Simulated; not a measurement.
# BaTiO₃: thermopower of holes and electrons

BaTiO₃ in the trigonal space group R3m, with a = 5.635 Å and c = 6.925 Å. The bands were computed in the unnamed code with PBEsol on 12 × 12 × 12 k-points. The curves assume rigid bands and one relaxation time τ for all carriers.

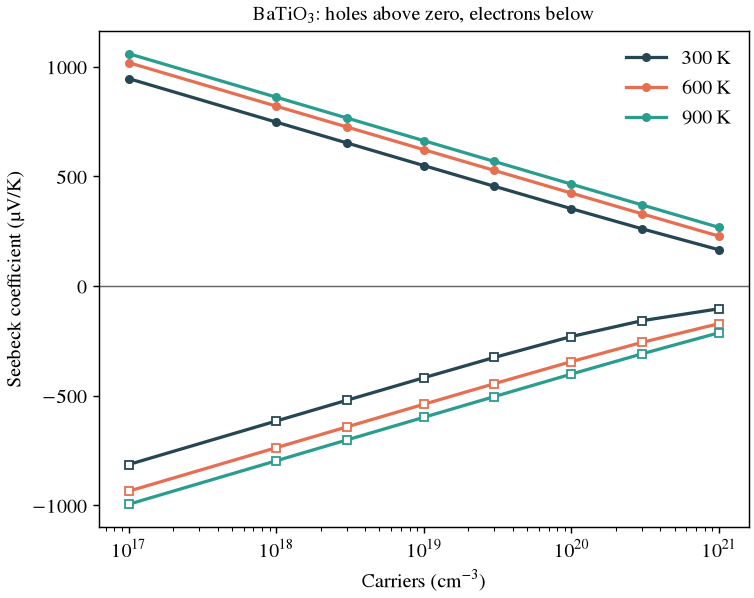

At 300 K and 10²⁰ carriers per cm³, S is 352 µV/K for holes and −230 µV/K for electrons. The larger value goes with the band edge that holds more states: the density-of-states masses at 300 K are 5.5 m_e for holes and 2.7 m_e for electrons, all valleys counted. Between 10¹⁸ and 10¹⁹ cm⁻³ |S| of electrons falls by 197 µV/K, close to (k_B/e) ln 10 = 198 µV/K, the step per tenfold doping when carriers are few enough for Boltzmann statistics. From 10²⁰ to 10²¹ cm⁻³ |S| of electrons falls by only 127 µV/K; at the heavier doping the Fermi level lies 0.12 eV inside the band. Heating from 300 to 900 K raises |S| at every doping shown.

Wall times in the study that this comes from, which may hold more runs than are used here (unnamed code, PBEsol, BaTiO3, 5 atoms, k-mesh 6×6×6, cutoff 600 eV), all on 4 threads of Arm Neoverse V1, shared host:

| run | dense mesh | runs | wall time |
| --- | --- | --- | --- |
| SCF | – | 1 | 4.5 s |
| cell relaxation | – | 2 | 15 to 20 s each |
| SCF, dense-mesh levels and bands, from a saved state | 12×12×12 | 1 | 18 s |
| SCF and states at listed k-points, from a saved state | – | 3 | 4.1 to 14 s each |

Each time is that of one step. Some steps read the files of earlier runs, which need not all be listed here.
